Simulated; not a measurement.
# V_N(2) in AlGaN₂: formation energy and charge states

An N vacancy (V_N(2)) in AlGaN₂ (P3m1), in a supercell of 72 atoms, by PBEsol. The number in brackets tells inequivalent sites apart, in the order of the run's input. Formation energies are given with chemical potentials of the pure elements. For N this is the N-rich limit, where the defect costs the most; other conditions shift all charge states alike. The solid line is the lowest formation energy, dotted lines continue each charge state, and the slope is the charge.

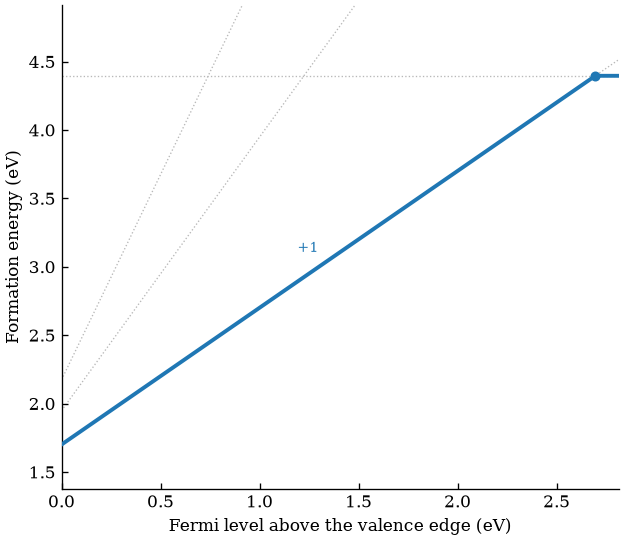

As the Fermi level rises through the gap, the lowest state goes +1 → 0. The transition level is ε(+1/0) = 2.70 eV above the valence edge. ε(+1/0) lies so close to a band edge that a cell of 72 atoms can't tell it from a shallow level.

Charge states from +3 to 0 were run. The corrections for finite cell size reach 1.44 eV. PBEsol gives a gap of 2.82 eV, probably less than the measured one, and it can misplace deep levels by several tenths of an eV. Whether AlGaN₂ takes this structure at room conditions isn't tested here.

Unless a measurement is named, the values are calculated.

Wall times in the study that this comes from, which may hold more runs than are used here, all on 4 threads of Arm Neoverse V1, shared host:

| run | level | formula | atoms | charge | k-mesh | cutoff | runs | wall time |
| --- | --- | --- | --- | --- | --- | --- | --- | --- |
| relaxation of atoms | PBEsol, spin-polarised | Al18Ga18N35 | 71 | 0 | 1×1×1 | 420 eV | 1 | 3 min |
| relaxation of atoms | PBEsol | Al18Ga18N35 | 71 | +1 | 1×1×1 | 420 eV | 1 | 88 s |
| relaxation of atoms | PBEsol, spin-polarised | Al18Ga18N35 | 71 | +2 | 1×1×1 | 420 eV | 1 | 3.3 min |
| relaxation of atoms | PBEsol | Al18Ga18N35 | 71 | +3 | 1×1×1 | 420 eV | 1 | 99 s |
| relaxation of atoms | PBEsol | AlGaN2 | 36 | 0 | 1×1×2 | 420 eV | 1 | 15 s |
| SCF and bands | PBEsol | AlGaN2 | 4 | 0 | 10×10×6 | 420 eV | 2 | 10 to 11 s each |
| SCF and fields at the nuclei, from a saved state | PBEsol, spin-polarised | Al18Ga18N35 | 71 | 0 | 2×2×2 | 420 eV | 1 | 3.2 min |
| SCF, from a saved state | PBEsol | Al18Ga18N35 | 71 | +1 | 2×2×2 | 420 eV | 1 | 84 s |
| SCF, from a saved state | PBEsol, spin-polarised | Al18Ga18N35 | 71 | 0 | 2×2×2 | 420 eV | 3 | 2.8 to 3 min each |
| SCF and fields at the nuclei, from a saved state | PBEsol, spin-polarised | Al18Ga18N35 | 71 | +2 | 2×2×2 | 420 eV | 1 | 3.3 min |
| SCF, from a saved state | PBEsol | Al18Ga18N35 | 71 | +3 | 2×2×2 | 420 eV | 1 | 86 s |
| SCF | PBEsol | AlGaN2 | 36 | 0 | 2×2×4 | 420 eV | 1 | 27 s |
| place-levels (post-processing) | PBEsol | Al18Ga18N35 | 71 | 0 | – | – | 1 | 0.61 s |

Each time is that of one step. Some steps read the files of earlier runs, which need not all be listed here.
